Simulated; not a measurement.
## Zn3InGaO6: geometry relaxation (part 1 of 2)

The run: geometry relaxation of Zn3InGaO6 (R3m, 11 atoms in the cell). Method and program: DFT PBE, scalar-relativistic, plane waves, PAW, PAW set soft_1, no spin polarisation.

The structure derives from a Materials Project entry.

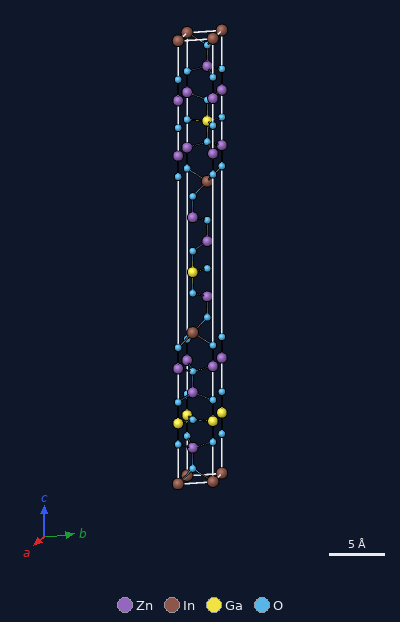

**Figure 1.** The input geometry (ball-and-stick view of the cell 3 times as large as that of the calculation, set on its symmetry axes, seen slightly off an axis).

The input
```yaml
crystal:
  lattice:
    - [1.6684887915, 0.9633024529, 14.0415186063]
    - [-1.6684887915, 0.9633024529, 14.0415186063]
    - [0.0, -1.9266049058, 14.0415186063]
  atoms:
    - { symbol: Zn, position: [0.26097, 0.26097, 0.26097] }
    - { symbol: Zn, position: [0.741115, 0.741115, 0.741115] }
    - { symbol: Zn, position: [0.865727, 0.865727, 0.865727] }
    - { symbol: In, position: [0.000896, 0.000896, 0.000896] }
    - { symbol: Ga, position: [0.137173, 0.137173, 0.137173] }
    - { symbol: O, position: [0.913205, 0.913205, 0.913205] }
    - { symbol: O, position: [0.089752, 0.089752, 0.089752] }
    - { symbol: O, position: [0.184721, 0.184721, 0.184721] }
    - { symbol: O, position: [0.804268, 0.804268, 0.804268] }
    - { symbol: O, position: [0.693896, 0.693896, 0.693896] }
    - { symbol: O, position: [0.308279, 0.308279, 0.308279] }
basis:
  ecutwfc: 420
kpoints:
  mp_grid: { grid: [9, 9, 9] }
hamiltonian:
  xc: pbe
  pseudopotentials: { kind: paw, paw: { folder: soft_1 } }
scf:
  occupations: { method: gaussian, width: 0.02 }
output:
  forces: true
  stress: true
  eigenvalues: true
  write_density: true
  write_potential: true
  elf: true
  volumetric_format: npy
relax:
  adjacent_minimum: "off"
  f_tol: 0.005
  max_steps: 80
  cell: { stress_tol: 0.05 }
```

Run as:
```bash
dft run input.yaml --threads 4 --pin off --max-ram 8192MiB --backend cpu --events-out ev --progress --plain --runs-dir out
```

What the program printed
```
basis.fft_grid_basis auto: the FFT boxes are laid along the combinations [[1, -1, 0], [0, 1, 0], [0, -1, 1]] of the cell's own vectors, 3.337, 14.173 and 3.337 Å long. The dense box has 24×96×24 points. Along the cell's own vectors, as sized, it would have 96×96×96, 16.00 times as many. Of the 6 symmetry operations that the crystal satisfies within crystal.symmetry.tolerance (time reversal apart; of a slab, those that keep its plane) the dense box along the cell's own vectors carries 6, and the one as laid loses 4 of those. basis.fft_grid_basis: typed keeps the cell's own vectors: state it where this run's energies or levels are differenced outside the engine with another run's, or held beside a run that keeps those vectors. Those combinations have planes normal to reciprocal vector 3, as the cell's own vectors have. Each planar average written beside output.write_density, output.write_potential has a row for each plane of the box: 24. The volumetric files lie along those combinations, not along the cell's own vectors: a cube or XSF file states them, and fields.json those of NumPy files.
Engine: dft, aarch64-unknown-linux-gnu
Pseudopotentials: kind: paw
Pseudopotential: Zn, paw, valence charge 12, recommended cutoff 420 eV (normal), [file]
Pseudopotential: In, paw, valence charge 13, recommended cutoff 420 eV (normal), [file]
Pseudopotential: Ga, paw, valence charge 13, recommended cutoff 420 eV (normal), [file]
Pseudopotential: O, paw, valence charge 6, recommended cutoff 420 eV (normal), [file]
Functional definition: PBE
  parameter kappa = 0.804
  parameter beta = 0.06672455060314922
  exchange = pbe_x(kappa = kappa, mu = beta*pi^2/3)
  correlation = pbe_c(beta = beta)
Crystal: 11 atoms, lattice volume = 135.410 Å³
Basis set: ecut = 420 eV, 2675 PW (Γ), FFT grids on a1−a2, a2, −a2+a3, exchange–correlation on 48×192×48 points (8 copies of the dense FFT grid, shifted against one another)
Bands: 60, of which v1, the nominal top of the filled ones, is band 49 counted from 1 (48 counted from 0)
Symmetry: 6 space group operations
Space group: R3m (ITA 160), of the structure as read, at distance tolerance 5.1e-5 Å
k-points: 85 of 729 (time reversal used)
Non-local potential: Zn, projectors of the file, l = 0: 2, l = 1: 2, l = 2: 3, l = 3: 1
Non-local potential: In, projectors of the file, l = 0: 2, l = 1: 2, l = 2: 2, l = 3: 1
Non-local potential: Ga, projectors of the file, l = 0: 2, l = 1: 2, l = 2: 3, l = 3: 1
Non-local potential: O, projectors of the file, l = 0: 2, l = 1: 2, l = 2: 1
PAW form: soft (Blöchl's): semilocal exchange-correlation on the pseudo side does not see the compensation charge
PAW one-centre angular grid: Zn, 590 points (default); XC on 64 Gauss nodes
PAW one-centre angular grid: In, 590 points (default); XC on 64 Gauss nodes
PAW one-centre angular grid: Ga, 590 points (default); XC on 64 Gauss nodes
PAW one-centre angular grid: O, 110 points (default); XC on 64 Gauss nodes
Initial density: superposition of atomic densities (chi_scale 0.1, normalization cell, long waves <1 % of neutral atoms (reshape's long-wave potential 1.00 eV rms, cloud 2.08 Å wide))
Initial wavefunctions: pseudopotential atomic-orbital guess
Functional: x = pbe(κ = 0.804, μ = 0.2195149727645171), c = pbe(β = 0.06672455060314922)
SCF iter   1: F=—  HF=-22747.535396 eV  |F-HF|=—  |Δ(HF+E_count)|=         —  Δρ=1.01e-1  dr2=8.73e0  ethr=3.10e-3  ⟨swp⟩=6.1  Hψ=20288  notcnv=0  defer=4
preconditioner: auto → Resta (q_TF=auto, 2.585 Å⁻¹)  ε∞=5.3  [insulator: Δε(μ)=0.445 eV  Ē_g=15.253 eV  σ=0.020 eV  W_gap=1.00  n_scr=46 (ndim 8)  ℏωp=31.6 eV  f_vac=0.003  D(μ)=0.00/eV (n_scr^D=0)  ε∞_Penn≈5.3]
SCF iter   2: F=—  HF=-22745.432990 eV  |F-HF|=—  |Δ(HF+E_count)|=    2.10e0  Δρ=3.34e-2  dr2=1.70e0  ethr=3.10e-3  ⟨swp⟩=2.4  Hψ=10024  notcnv=0  defer=414
SCF iter   3: F=—  HF=-22744.993394 eV  |F-HF|=—  |Δ(HF+E_count)|=   4.40e-1  Δρ=1.94e-2  dr2=6.76e-1  ethr=1.73e-3  ⟨swp⟩=2.0  Hψ=9123  notcnv=0  defer=445
SCF iter   4: F=—  HF=-22744.878048 eV  |F-HF|=—  |Δ(HF+E_count)|=   1.15e-1  Δρ=8.30e-3  dr2=1.03e-1  ethr=6.90e-4  ⟨swp⟩=3.2  Hψ=8600  notcnv=0  defer=430
SCF iter   5: F=—  HF=-22744.886969 eV  |F-HF|=—  |Δ(HF+E_count)|=   8.92e-3  Δρ=3.18e-3  dr2=1.31e-2  ethr=1.05e-4  ⟨swp⟩=2.8  Hψ=10220  notcnv=0  defer=424
SCF iter   6: F=—  HF=-22744.881795 eV  |F-HF|=—  |Δ(HF+E_count)|=   5.17e-3  Δρ=1.31e-3  dr2=2.41e-3  ethr=1.34e-5  ⟨swp⟩=2.2  Hψ=9114  notcnv=0  defer=424
SCF iter   7: F=—  HF=-22744.882452 eV  |F-HF|=—  |Δ(HF+E_count)|=   6.57e-4  Δρ=5.13e-4  dr2=5.36e-4  ethr=2.46e-6  ⟨swp⟩=2.0  Hψ=8838  notcnv=0  defer=424
SCF iter   8: F=—  HF=-22744.882533 eV  |F-HF|=—  |Δ(HF+E_count)|=   8.12e-5  Δρ=2.81e-4  dr2=6.08e-5  ethr=5.47e-7  ⟨swp⟩=2.0  Hψ=8698  notcnv=0  defer=424
SCF iter   9: F=—  HF=-22744.882436 eV  |F-HF|=—  |Δ(HF+E_count)|=   9.67e-5  Δρ=1.42e-4  dr2=1.86e-5  ethr=6.20e-8  ⟨swp⟩=2.0  Hψ=7619  notcnv=0  defer=424
SCF iter  10: F=—  HF=-22744.882434 eV  |F-HF|=—  |Δ(HF+E_count)|=   2.72e-6  Δρ=3.28e-5  dr2=2.86e-6  ethr=1.90e-8  ⟨swp⟩=2.1  Hψ=8226  notcnv=0  defer=424
SCF iter  11: F=—  HF=-22744.882434 eV  |F-HF|=—  |Δ(HF+E_count)|=   4.51e-7  Δρ=1.39e-5  dr2=2.97e-7  ethr=2.92e-9  ⟨swp⟩=2.0  Hψ=7337  notcnv=0  defer=424
SCF iter  12: F=-22744.882434 eV  HF=-22744.882434 eV  |F-HF|=2.92e-9  |Δ(HF+E_count)|=   9.31e-8  Δρ=4.27e-6  dr2=2.31e-8  ethr=1.02e-10  ⟨swp⟩=16.3  Hψ=39402  notcnv=0
SCF 1 converged in 12 iterations: F = -22744.882434 eV  dr2 = 2.31e-8
  greatest PAW one-centre occupation: 0.997 electrons in one spin orbital (limit 2), on the Ga atom at site 4 (counted from 0), in its partial waves of l = 2
relax step   1: F+E_penalty+E_count = -22744.88243406 eV  Δ(F+E_penalty+E_count) = +0.000e0 eV  max|allowed force component| = 7.448e-2 eV/Å  Δτ_max = 0.0000 Å  P = -0.806 GPa  Ω = 135.410 Å³  (12 SCF iters, dr2 threshold 1.00e-7 eV, accepted)
Crystal: 11 atoms, lattice volume = 134.890 Å³
Basis set: ecut = 420 eV, 2669 PW (Γ), FFT grids on a1−a2, a2, −a2+a3, exchange–correlation on 48×192×48 points (8 copies of the dense FFT grid, shifted against one another)
Initial density: handed on by an earlier stage of this run
Initial wavefunctions: those handed on with the density
iter 1 solved again at ethr=2.04e-6 eV; its pass at ethr=3.10e-3 eV (dr2=2.00e-3 eV) is discarded
SCF iter   1: F=—  HF=-22744.888262 eV  |F-HF|=—  |Δ(HF+E_count)|=         —  Δρ=1.94e-3  dr2=2.03e-3  ethr=2.04e-6  ⟨swp⟩=3.0  Hψ=21677  notcnv=0
preconditioner: auto → Resta (q_TF=auto, 2.587 Å⁻¹)  ε∞=5.9  [insulator: Δε(μ)=0.975 eV  Ē_g=14.329 eV  σ=0.020 eV  W_gap=1.00  n_scr=46 (ndim 8)  ℏωp=31.7 eV  f_vac=0.047  D(μ)=0.00/eV (n_scr^D=0)  ε∞_Penn≈5.9]
SCF iter   2: F=—  HF=-22744.887843 eV  |F-HF|=—  |Δ(HF+E_count)|=   4.19e-4  Δρ=9.16e-4  dr2=4.23e-4  ethr=2.04e-6  ⟨swp⟩=2.3  Hψ=9122  notcnv=0
SCF iter   3: F=—  HF=-22744.887725 eV  |F-HF|=—  |Δ(HF+E_count)|=   1.19e-4  Δρ=2.68e-4  dr2=7.07e-5  ethr=4.31e-7  ⟨swp⟩=2.5  Hψ=9532  notcnv=0
SCF iter   4: F=—  HF=-22744.887727 eV  |F-HF|=—  |Δ(HF+E_count)|=   2.06e-6  Δρ=9.83e-5  dr2=1.49e-5  ethr=7.21e-8  ⟨swp⟩=2.0  Hψ=8761  notcnv=0
SCF iter   5: F=—  HF=-22744.887729 eV  |F-HF|=—  |Δ(HF+E_count)|=   2.68e-6  Δρ=7.15e-5  dr2=5.12e-6  ethr=1.52e-8  ⟨swp⟩=2.0  Hψ=7905  notcnv=0
SCF iter   6: F=-22744.887728 eV  HF=-22744.887728 eV  |F-HF|=2.15e-7  |Δ(HF+E_count)|=   1.20e-6  Δρ=1.69e-5  dr2=4.15e-7  ethr=1.12e-9  ⟨swp⟩=8.1  Hψ=38030  notcnv=0
SCF 2 converged in 6 iterations: F = -22744.887728 eV  dr2 = 4.15e-7
relax step   2: F+E_penalty+E_count = -22744.88772830 eV  Δ(F+E_penalty+E_count) = -5.294e-3 eV  max|allowed force component| = 7.498e-2 eV/Å  Δτ_max = 0.0131 Å  P = -0.217 GPa  Ω = 134.890 Å³  energy of the carried Pulay correction = +1.393e-3 eV  (6 SCF iters, dr2 threshold 1.10e-6 eV, accepted)
Crystal: 11 atoms, lattice volume = 134.634 Å³
iter 1 solved again at ethr=7.96e-7 eV; its pass at ethr=3.10e-3 eV (dr2=7.80e-4 eV) is discarded
SCF iter   1: F=—  HF=-22744.889537 eV  |F-HF|=—  |Δ(HF+E_count)|=         —  Δρ=1.24e-3  dr2=7.88e-4  ethr=7.96e-7  ⟨swp⟩=2.8  Hψ=20142  notcnv=0
preconditioner: auto → Resta (q_TF=auto, 2.588 Å⁻¹)  ε∞=5.9  [insulator: Δε(μ)=0.981 eV  Ē_g=14.340 eV  σ=0.020 eV  W_gap=1.00  n_scr=46 (ndim 8)  ℏωp=31.7 eV  f_vac=0.047  D(μ)=0.00/eV (n_scr^D=0)  ε∞_Penn≈5.9]
SCF iter   2: F=—  HF=-22744.889379 eV  |F-HF|=—  |Δ(HF+E_count)|=   1.59e-4  Δρ=6.01e-4  dr2=1.78e-4  ethr=7.96e-7  ⟨swp⟩=2.1  Hψ=7483  notcnv=0
SCF iter   3: F=—  HF=-22744.889246 eV  |F-HF|=—  |Δ(HF+E_count)|=   1.32e-4  Δρ=1.71e-4  dr2=2.75e-5  ethr=1.82e-7  ⟨swp⟩=2.1  Hψ=8345  notcnv=0
SCF iter   4: F=—  HF=-22744.889245 eV  |F-HF|=—  |Δ(HF+E_count)|=   7.96e-7  Δρ=5.74e-5  dr2=5.02e-6  ethr=2.81e-8  ⟨swp⟩=2.0  Hψ=9043  notcnv=0
SCF iter   5: F=—  HF=-22744.889246 eV  |F-HF|=—  |Δ(HF+E_count)|=   9.80e-7  Δρ=3.79e-5  dr2=1.49e-6  ethr=5.12e-9  ⟨swp⟩=2.0  Hψ=9171  notcnv=0
SCF iter   6: F=-22744.889246 eV  HF=-22744.889246 eV  |F-HF|=4.63e-8  |Δ(HF+E_count)|=   2.58e-7  Δρ=1.03e-5  dr2=1.54e-7  ethr=3.59e-10  ⟨swp⟩=6.8  Hψ=35039  notcnv=0
SCF 3 converged in 6 iterations: F = -22744.889246 eV  dr2 = 1.54e-7
relax step   3: F+E_penalty+E_count = -22744.88924599 eV  Δ(F+E_penalty+E_count) = -1.518e-3 eV  max|allowed force component| = 1.591e-2 eV/Å  Δτ_max = 0.0098 Å  P = +0.050 GPa  Ω = 134.634 Å³  energy of the carried Pulay correction = +2.080e-3 eV  (6 SCF iters, dr2 threshold 3.51e-7 eV, accepted)
Crystal: 11 atoms, lattice volume = 134.671 Å³
iter 1 solved again at ethr=1.42e-8 eV; its pass at ethr=3.10e-3 eV (dr2=1.40e-5 eV) is discarded
SCF iter   1: F=—  HF=-22744.889318 eV  |F-HF|=—  |Δ(HF+E_count)|=         —  Δρ=1.57e-4  dr2=1.42e-5  ethr=1.42e-8  ⟨swp⟩=2.4  Hψ=18951  notcnv=0
preconditioner: auto → Resta (q_TF=auto, 2.588 Å⁻¹)  ε∞=5.9  [insulator: Δε(μ)=0.976 eV  Ē_g=14.336 eV  σ=0.020 eV  W_gap=1.00  n_scr=46 (ndim 8)  ℏωp=31.7 eV  f_vac=0.047  D(μ)=0.00/eV (n_scr^D=0)  ε∞_Penn≈5.9]
SCF iter   2: F=—  HF=-22744.889191 eV  |F-HF|=—  |Δ(HF+E_count)|=   1.27e-4  Δρ=8.00e-5  dr2=3.91e-6  ethr=1.42e-8  ⟨swp⟩=2.7  Hψ=9350  notcnv=0
SCF iter   3: F=—  HF=-22744.889190 eV  |F-HF|=—  |Δ(HF+E_count)|=   6.45e-7  Δρ=2.87e-5  dr2=8.26e-7  ethr=3.99e-9  ⟨swp⟩=2.0  Hψ=8508  notcnv=0
SCF iter   4: F=—  HF=-22744.889190 eV  |F-HF|=—  |Δ(HF+E_count)|=   1.52e-7  Δρ=7.61e-6  dr2=9.71e-8  ethr=8.42e-10  ⟨swp⟩=2.0  Hψ=7876  notcnv=0
SCF iter   5: F=—  HF=-22744.889190 eV  |F-HF|=—  |Δ(HF+E_count)|=   1.58e-8  Δρ=5.02e-6  dr2=3.40e-8  ethr=9.91e-11  ⟨swp⟩=2.0  Hψ=8511  notcnv=0
SCF iter   6: F=-22744.889190 eV  HF=-22744.889190 eV  |F-HF|=6.22e-10  |Δ(HF+E_count)|=   2.25e-9  Δρ=1.42e-6  dr2=2.90e-9  ethr=1.61e-11  ⟨swp⟩=7.6  Hψ=29749  notcnv=0
SCF 4 converged in 6 iterations: F = -22744.889190 eV  dr2 = 2.90e-9
relax step   4: F+E_penalty+E_count = -22744.88919003 eV  Δ(F+E_penalty+E_count) = +5.596e-5 eV  max|allowed force component| = 8.194e-3 eV/Å  Δτ_max = 0.0012 Å  P = +0.014 GPa  Ω = 134.671 Å³  energy of the carried Pulay correction = +1.981e-3 eV  (6 SCF iters, dr2 threshold 1.58e-8 eV, accepted)
Crystal: 11 atoms, lattice volume = 134.689 Å³
iter 1 solved again at ethr=6.97e-9 eV; its pass at ethr=3.10e-3 eV (dr2=6.83e-6 eV) is discarded
SCF iter   1: F=—  HF=-22744.889287 eV  |F-HF|=—  |Δ(HF+E_count)|=         —  Δρ=9.97e-5  dr2=6.98e-6  ethr=6.97e-9  ⟨swp⟩=2.5  Hψ=19482  notcnv=0
preconditioner: auto → Resta (q_TF=auto, 2.587 Å⁻¹)  ε∞=5.9  [insulator: Δε(μ)=0.977 eV  Ē_g=14.335 eV  σ=0.020 eV  W_gap=1.00  n_scr=46 (ndim 8)  ℏωp=31.7 eV  f_vac=0.047  D(μ)=0.00/eV (n_scr^D=0)  ε∞_Penn≈5.9]
SCF iter   2: F=—  HF=-22744.889160 eV  |F-HF|=—  |Δ(HF+E_count)|=   1.27e-4  Δρ=5.21e-5  dr2=1.93e-6  ethr=6.97e-9  ⟨swp⟩=2.0  Hψ=7693  notcnv=0
SCF iter   3: F=—  HF=-22744.889160 eV  |F-HF|=—  |Δ(HF+E_count)|=   4.59e-7  Δρ=2.11e-5  dr2=4.97e-7  ethr=1.96e-9  ⟨swp⟩=2.0  Hψ=7800  notcnv=0
SCF iter   4: F=—  HF=-22744.889160 eV  |F-HF|=—  |Δ(HF+E_count)|=   9.53e-8  Δρ=4.05e-6  dr2=2.23e-8  ethr=5.07e-10  ⟨swp⟩=2.0  Hψ=9164  notcnv=0
SCF iter   5: F=—  HF=-22744.889160 eV  |F-HF|=—  |Δ(HF+E_count)|=   4.07e-9  Δρ=1.89e-6  dr2=5.33e-9  ethr=4.28e-12  ⟨swp⟩=7.9  Hψ=30104  notcnv=0
SCF iter   6: F=-22744.889160 eV  HF=-22744.889160 eV  |F-HF|=4.07e-10  |Δ(HF+E_count)|=  5.64e-10  Δρ=1.04e-6  dr2=1.29e-9  ethr=4.28e-12  ⟨swp⟩=7.0  Hψ=27277  notcnv=0
SCF 5 converged in 6 iterations: F = -22744.889160 eV  dr2 = 1.29e-9
relax step   5: F+E_penalty+E_count = -22744.88915972 eV  Δ(F+E_penalty+E_count) = +3.030e-5 eV  max|allowed force component| = 8.211e-3 eV/Å  Δτ_max = 0.0008 Å  P = -0.004 GPa  Ω = 134.689 Å³  energy of the carried Pulay correction = +1.933e-3 eV  (6 SCF iters, dr2 threshold 4.20e-9 eV, accepted)
Crystal: 11 atoms, lattice volume = 134.687 Å³
iter 1 solved again at ethr=1.25e-8 eV; its pass at ethr=3.10e-3 eV (dr2=1.23e-5 eV) is discarded
SCF iter   1: F=—  HF=-22744.889292 eV  |F-HF|=—  |Δ(HF+E_count)|=         —  Δρ=1.50e-4  dr2=1.26e-5  ethr=1.25e-8  ⟨swp⟩=2.0  Hψ=16917  notcnv=0
preconditioner: auto → Resta (q_TF=auto, 2.587 Å⁻¹)  ε∞=5.9  [insulator: Δε(μ)=0.980 eV  Ē_g=14.335 eV  σ=0.020 eV  W_gap=1.00  n_scr=46 (ndim 8)  ℏωp=31.7 eV  f_vac=0.047  D(μ)=0.00/eV (n_scr^D=0)  ε∞_Penn≈5.9]
SCF iter   2: F=—  HF=-22744.889162 eV  |F-HF|=—  |Δ(HF+E_count)|=   1.30e-4  Δρ=7.39e-5  dr2=3.39e-6  ethr=1.25e-8  ⟨swp⟩=2.6  Hψ=8395  notcnv=0
SCF iter   3: F=—  HF=-22744.889163 eV  |F-HF|=—  |Δ(HF+E_count)|=   7.10e-7  Δρ=1.29e-5  dr2=2.94e-7  ethr=3.46e-9  ⟨swp⟩=2.0  Hψ=8405  notcnv=0
SCF iter   4: F=—  HF=-22744.889163 eV  |F-HF|=—  |Δ(HF+E_count)|=   2.82e-8  Δρ=8.44e-6  dr2=1.03e-7  ethr=3.00e-10  ⟨swp⟩=2.0  Hψ=7890  notcnv=0
SCF iter   5: F=—  HF=-22744.889163 eV  |F-HF|=—  |Δ(HF+E_count)|=   2.47e-8  Δρ=2.49e-6  dr2=1.19e-8  ethr=1.05e-10  ⟨swp⟩=2.0  Hψ=7759  notcnv=0
SCF iter   6: F=-22744.889163 eV  HF=-22744.889163 eV  |F-HF|=2.67e-9  |Δ(HF+E_count)|=  1.56e-10  Δρ=1.81e-6  dr2=3.84e-9  ethr=4.30e-12  ⟨swp⟩=7.6  Hψ=29438  notcnv=0
SCF 6 converged in 6 iterations: F = -22744.889163 eV  dr2 = 3.84e-9
relax step   6: F+E_penalty+E_count = -22744.88916260 eV  Δ(F+E_penalty+E_count) = -2.881e-6 eV  max|allowed force component| = 1.548e-2 eV/Å  Δτ_max = 0.0010 Å  P = -0.002 GPa  Ω = 134.687 Å³  energy of the carried Pulay correction = +1.938e-3 eV  (6 SCF iters, dr2 threshold 4.21e-9 eV, rejected (line search))
Crystal: 11 atoms, lattice volume = 134.686 Å³
iter 1 solved again at ethr=5.46e-9 eV; its pass at ethr=3.10e-3 eV (dr2=5.35e-6 eV) is discarded
SCF iter   1: F=—  HF=-22744.889298 eV  |F-HF|=—  |Δ(HF+E_count)|=         —  Δρ=1.02e-4  dr2=5.46e-6  ethr=5.46e-9  ⟨swp⟩=2.1  Hψ=16510  notcnv=0
preconditioner: auto → Resta (q_TF=auto, 2.587 Å⁻¹)  ε∞=5.9  [insulator: Δε(μ)=0.978 eV  Ē_g=14.335 eV  σ=0.020 eV  W_gap=1.00  n_scr=46 (ndim 8)  ℏωp=31.7 eV  f_vac=0.047  D(μ)=0.00/eV (n_scr^D=0)  ε∞_Penn≈5.9]
SCF iter   2: F=—  HF=-22744.889171 eV  |F-HF|=—  |Δ(HF+E_count)|=   1.27e-4  Δρ=5.07e-5  dr2=1.51e-6  ethr=5.46e-9  ⟨swp⟩=2.0  Hψ=8599  notcnv=0
SCF iter   3: F=—  HF=-22744.889170 eV  |F-HF|=—  |Δ(HF+E_count)|=   2.70e-7  Δρ=8.90e-6  dr2=1.30e-7  ethr=1.54e-9  ⟨swp⟩=2.0  Hψ=8415  notcnv=0
SCF iter   4: F=—  HF=-22744.889170 eV  |F-HF|=—  |Δ(HF+E_count)|=   1.11e-8  Δρ=4.72e-6  dr2=3.69e-8  ethr=1.33e-10  ⟨swp⟩=2.0  Hψ=8587  notcnv=0
SCF iter   5: F=—  HF=-22744.889170 eV  |F-HF|=—  |Δ(HF+E_count)|=   6.74e-9  Δρ=2.21e-6  dr2=8.02e-9  ethr=3.77e-11  ⟨swp⟩=2.0  Hψ=7818  notcnv=0
SCF iter   6: F=—  HF=-22744.889170 eV  |F-HF|=—  |Δ(HF+E_count)|=   1.39e-9  Δρ=9.74e-7  dr2=1.29e-9  ethr=8.18e-12  ⟨swp⟩=2.0  Hψ=8480  notcnv=0
SCF iter   7: F=—  HF=-22744.889170 eV  |F-HF|=—  |Δ(HF+E_count)|=  1.38e-10  Δρ=3.72e-7  dr2=1.80e-10  ethr=1.31e-12  ⟨swp⟩=2.0  Hψ=7829  notcnv=0
SCF iter   8: F=-22744.889170 eV  HF=-22744.889170 eV  |F-HF|=4.00e-11  |Δ(HF+E_count)|=  1.27e-10  Δρ=2.30e-7  dr2=5.21e-11  ethr=1.00e-12  ⟨swp⟩=6.1  Hψ=24733  notcnv=0
SCF 7 converged in 8 iterations: F = -22744.889170 eV  dr2 = 5.21e-11
relax step   7: F+E_penalty+E_count = -22744.88917033 eV  Δ(F+E_penalty+E_count) = -1.061e-5 eV  max|allowed force component| = 2.665e-3 eV/Å  Δτ_max = 0.0005 Å  P = -0.001 GPa  Ω = 134.686 Å³  energy of the carried Pulay correction = +1.940e-3 eV  (8 SCF iters, accepted)
Initial wavefunctions: pseudopotential atomic-orbital guess (no wavefunctions were taken with the density)
iter 1 solved again at ethr=2.54e-7 eV; its pass at ethr=3.10e-3 eV (dr2=2.49e-4 eV) is discarded
SCF iter   1: F=—  HF=-22744.887412 eV  |F-HF|=—  |Δ(HF+E_count)|=         —  Δρ=3.96e-5  dr2=3.84e-7  ethr=2.54e-7  ⟨swp⟩=3.0  Hψ=35860  notcnv=0
SCF iter   2: F=—  HF=-22744.887285 eV  |F-HF|=—  |Δ(HF+E_count)|=   1.27e-4  Δρ=3.07e-5  dr2=4.56e-7  ethr=3.92e-10  ⟨swp⟩=2.0  Hψ=9265  notcnv=0
SCF iter   3: F=—  HF=-22744.887285 eV  |F-HF|=—  |Δ(HF+E_count)|=   1.11e-7  Δρ=6.39e-6  dr2=1.03e-8  ethr=3.92e-10  ⟨swp⟩=2.0  Hψ=7828  notcnv=0
SCF iter   4: F=—  HF=-22744.887285 eV  |F-HF|=—  |Δ(HF+E_count)|=   2.77e-8  Δρ=1.28e-6  dr2=1.07e-9  ethr=1.05e-11  ⟨swp⟩=2.0  Hψ=9265  notcnv=0
SCF iter   5: F=—  HF=-22744.887285 eV  |F-HF|=—  |Δ(HF+E_count)|=   2.57e-9  Δρ=9.34e-7  dr2=3.78e-10  ethr=1.09e-12  ⟨swp⟩=2.0  Hψ=9265  notcnv=0
SCF iter   6: F=-22744.887285 eV  HF=-22744.887285 eV  |F-HF|=4.37e-11  |Δ(HF+E_count)|=  6.15e-10  Δρ=3.64e-7  dr2=7.62e-11  ethr=1.00e-12  ⟨swp⟩=4.7  Hψ=26793  notcnv=0
SCF 8 converged in 6 iterations: F = -22744.887285 eV  dr2 = 7.62e-11
relax step   8: F+E_penalty+E_count = -22744.88728505 eV  Δ(F+E_penalty+E_count) = +1.885e-3 eV  max|allowed force component| = 2.655e-3 eV/Å  Δτ_max = 0.0000 Å  P = -0.021 GPa  Ω = 134.686 Å³  stress off target by 2.62e-2 GPa  SCF on the basis re-selected at this cell (its energy is not comparable with the rows above)  (6 SCF iters)
```

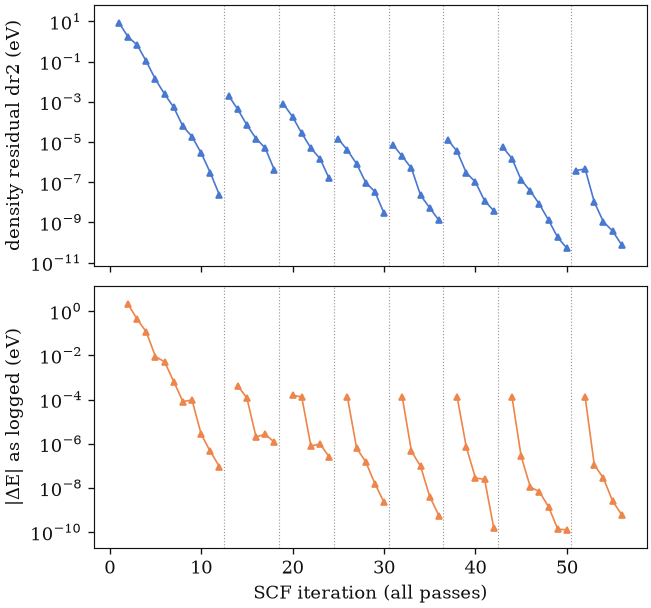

**Figure 2.** Convergence of the self-consistent field: density residual dr2 and size of the energy change against the SCF iteration. The dotted lines part the SCF passes of the relaxation: geometry steps, rejected trials and re-solves on a re-selected basis. The 8 passes take 6 to 12 iterations each, 56 in all.

Cost: a run of the PBE cell relaxation behind this (11 atoms in its input) took 3.1 min of wall time on 4 threads of Arm Neoverse V2, with a peak memory of 0.84 GiB. The host was shared with other jobs. The program was a development build.
